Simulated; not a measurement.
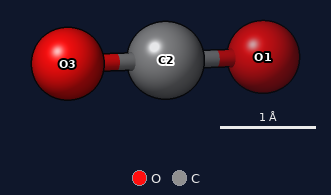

The structure (ball-and-stick view, seen at a tilt; atoms are numbered from 1 in the order of the input). Bond lengths as drawn: C–O 1.16 Å.

# Single-point calculation, with input and output: CO₂

The run: single-point calculation of CO₂. Method and program: RHF-CCSD(T), frozen core/def2-TZVPP.

The geometry comes from this level: PBE0-D4/def2-TZVP.

The input:
```yaml
crystal:
  periodic: [false, false, false]
  atoms:
    - {symbol: O, position_ang: [-0.229009, 1.570155, -0.592904]}
    - {symbol: C, position_ang: [0.618754, 2.194414, -0.113601]}
    - {symbol: O, position_ang: [1.466511, 2.818703, 0.365690]}
basis:
  gaussian: {orbitals: def2-TZVPP}
correlation: {method: ccsd_t}
```

Run as:
```bash
dft run in.yaml --threads 8 --pin off --events-out ev --progress --plain --max-ram 19148MiB
```

Log:
```
Functional definition: HF
  name "HF"
  cite "Fock, Z. Phys. 61, 126 (1930) doi:10.1007/BF01340294"
  parent pbe
  exchange = exact_x
  correlation = 0
614 factors; integrals over basis functions are off by at most 1.4e-3 eV
mean field evaluation 1: about -5105.7036 eV, gradient 3.8e1 eV
mean field evaluation 2: about -5105.7075 eV, gradient 3.8e1 eV
mean field evaluation 4: about -5108.0256 eV, gradient 2.1e0 eV
mean field evaluation 8: about -5108.0409 eV, gradient 1.3e-1 eV
mean field evaluation 16: about -5108.0339 eV, gradient 3.7e-1 eV
mean field -5108.04095795 eV, -187.7170428501 hartree, gradient 1.3e-6 eV, S^2 0.000000; 0 other end points of the search recorded, 0 dependent functions left out
3 core orbitals not correlated: weight in the atoms' cores, before any rotation towards them, 1.000 or more for the frozen orbitals, at most 0.000 for the correlated occupied ones
reference -5108.04095795 eV, -187.7170428501 hartree; 8, 8 occupied and 82, 82 virtual orbitals, 614 factors
second order -16.25035960 eV of doubles, -0.00000000 eV of singles
cycle   1  -15.43182245 eV  change    8.2e-1 eV  update   1.2e-1
cycle   2  -15.93647362 eV  change   -5.0e-1 eV  update   4.0e-2
cycle   3  -16.04394558 eV  change   -1.1e-1 eV  update   1.5e-2
cycle   4  -16.02330427 eV  change    2.1e-2 eV  update   2.9e-3
cycle   5  -16.02347580 eV  change   -1.7e-4 eV  update   9.2e-4
cycle   6  -16.02336395 eV  change    1.1e-4 eV  update   2.0e-4
cycle   7  -16.02317812 eV  change    1.9e-4 eV  update   6.3e-5
cycle   8  -16.02319484 eV  change   -1.7e-5 eV  update   1.9e-5
perturbative correction -0.75713749 eV, -0.0278242894 hartree
Total energy: -5124.82129027 eV, -188.3337086888 hartree
```

Results in brief:

| quantity | value |
| --- | --- |
| outcome | converged |
| total energy | −5124.8213 eV |
| mean-field energy | −5108.0410 eV |
| CCSD correlation | −16.0232 eV |
| (T) correction | −0.7571 eV |
| T1 diagnostic | 0.018 |
| SCF solution under orbital rotations | stable |
| hardware | 8 threads of Arm Neoverse V1, 23 GiB of memory available, shared host |
| wall time | 0.75 s (CPU time 3.6 s) |
| peak memory | 0.65 GiB |
